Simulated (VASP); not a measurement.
# ZrO2: O into a neighbouring O vacancy, part 5 of 7

Wanted: the minimum-energy path in ZrO2 for this move: O into a neighbouring O vacancy. The start is a computed cell from the Materials Project.

VASP 6.6.1; PBEsol; plane waves and PAW (Zr_sv, O).

So far. Step 2 (Relax the host): The run ended after 3 ionic steps, 0.005 eV below its first step, once forces and stress met EDIFFG = -0.02. Step 3 (Relax the start): The run ended after 29 ionic steps, 3.542 eV below its first step, once the forces on the free atoms met EDIFFG = -0.05.

## Step 4: Relax the end (continued)

Step by step (22 of 28):

```csv
step,energy less that of the first step (eV),largest force (eV/Å)
1,0.0000,4.8913
2,-2.2705,1.5049
4,-2.9075,0.7776
5,-3.0710,1.0950
6,-3.3381,0.8404
7,-3.3514,0.7736
9,-3.5051,0.5407
10,-3.5768,0.3684
11,-3.5853,0.6157
13,-3.6757,0.4065
14,-3.7222,0.3208
15,-3.7343,0.3486
16,-3.7541,0.1892
18,-3.7623,0.1213
19,-3.7629,0.1296
20,-3.7669,0.1072
22,-3.7705,0.0702
23,-3.7712,0.0977
24,-3.7734,0.0624
25,-3.7736,0.0763
27,-3.7745,0.0505
28,-3.7750,0.0278
```

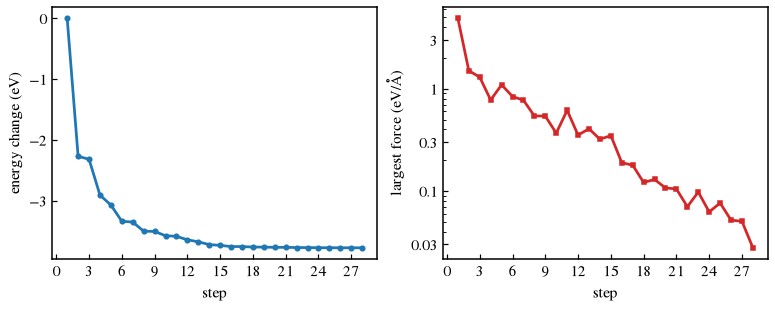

Energy and largest force along the relaxation.

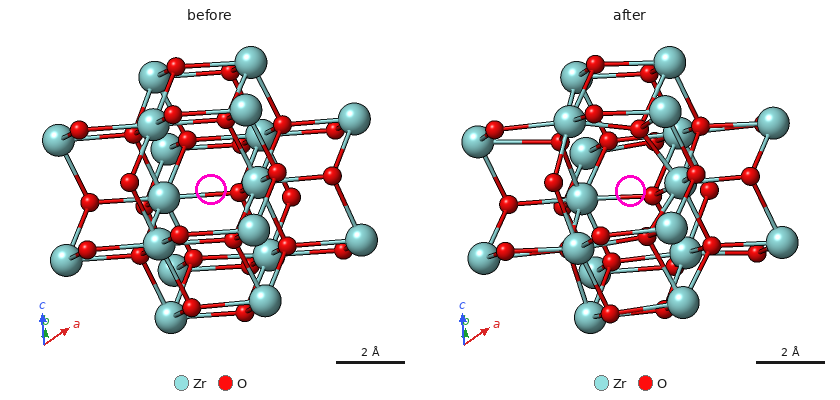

Before and after: the atoms that start within 5 Å of the centre. O35, which moves most, is ringed if it is among them. A ring with no atom in it marks the empty centre.

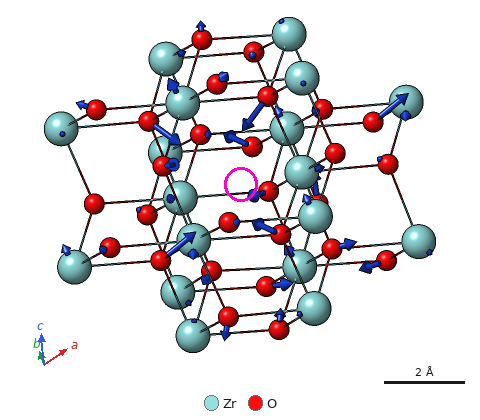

Displacements in the relaxation near the centre, exaggerated; the longest in the cell stands for 0.46 Å. A ring marks the centre wherever it is empty.

The atoms that moved most (Å):

```csv
atom,dx,dy,dz,length
O35,-0.318,-0.263,0.209,0.463
O19,-0.347,0.022,0.000,0.348
O15,0.322,-0.088,0.086,0.345
O18,-0.056,0.317,0.106,0.339
O16,0.031,-0.334,0.019,0.336
O25,-0.032,-0.073,-0.256,0.268
O33,0.138,0.191,-0.092,0.253
O22,0.042,0.026,0.235,0.241
```

The relaxed structure:

```xyz
35
Lattice="0.0000 5.0672 5.0672 5.0672 0.0000 5.0672 7.6008 7.6008 0.0000" Properties=species:S:1:pos:R:3 pbc="T T T"
Zr   -0.0265   -0.0313    0.0076
Zr    2.4839    2.4793   -0.0746
Zr    5.1529    5.1489   -0.1135
Zr    2.5470    0.0352    2.5055
Zr    5.1424    2.4691    2.5842
Zr    7.6122    5.0912    2.5413
Zr    0.0406    2.5414    2.5065
Zr    2.4744    5.1380    2.5838
Zr    5.0939    7.6074    2.5400
Zr    2.6034    2.5977    4.9621
Zr    5.1231    5.1196    4.9858
Zr    7.5798    7.5769    5.0248
O     6.3286    6.3271    3.7488
O     8.9633    8.9551    3.8214
O     6.6650    3.7178    6.3967
O     8.9156    5.9878    6.3318
O    11.2227    8.9984    6.3653
O     3.7213    6.6544    6.3971
O     5.9871    8.9081    6.3296
O     9.0076   11.2210    6.3653
O     6.3801    6.3744    8.8391
O     8.8979    8.8909    9.1016
O    11.3519   11.3497    8.7671
O     1.1591    1.1568    1.2468
O     3.7451    3.7406    3.5708
O     6.4174    6.4093    1.2542
O     3.8880    1.1776    3.8336
O     6.3115    3.8184    3.8334
O     8.8197    6.4343    3.7674
O     1.1806    3.8809    3.8325
O     3.8222    6.3055    3.8347
O     6.4414    8.8187    3.7672
O     3.9792    3.9696    6.2494
O     6.3147    6.3101    6.2961
O     8.5865    8.5856    6.5369
```

Numbers from this step:

| Item | Value |
| --- | --- |
| electronic cycles | 276 |
| free energy (TOTEN) | -369.3305 eV |
| Fermi energy | 6.862 eV |
| gap on the k-mesh | 3.944 eV |
| least direct gap on the k-mesh | 3.944 eV |

The run ended after 28 ionic steps, 3.775 eV below its first step, once the forces on the free atoms met EDIFFG = -0.05.

Wall times in the study that this comes from, which may hold more runs than are used here (VASP, PBEsol), all on 6 MPI ranks of Intel Xeon Platinum 8259CL at 2.50GHz (Skylake/Cascade Lake), shared host:

| run | formula | atoms | charge | k-mesh | cutoff | runs | wall time |
| --- | --- | --- | --- | --- | --- | --- | --- |
| cell relaxation | ZrO2 | 3 | 0 | 6×6×6 | 520 eV | 1 | 21 s |
| relaxation of atoms | Zr12O23 | 35 | +2 | 2×2×2 | 400 eV | 2 | 37 to 43 min each |
| nudged elastic band | Zr12O23 | 35 | +2 | 2×2×2 | 400 eV | 1 | 49 min |

(Part 5 of 7 ends here.)

[Lines on the potential files, build, host, timing and source positions are cut from VASP's logs without a mark.]

[Logs are printed without paths, hosts, clocks, repeated set-up lines and the standing remarks that a program may print on its own settings, such as how far it seeks lower states.]

[Hosts, paths, dates, database ids (printed as entryN), source tags and the programs' standing remarks are cut or masked in the printed files.]

[Runs that stopped without an error message from VASP are left out.]
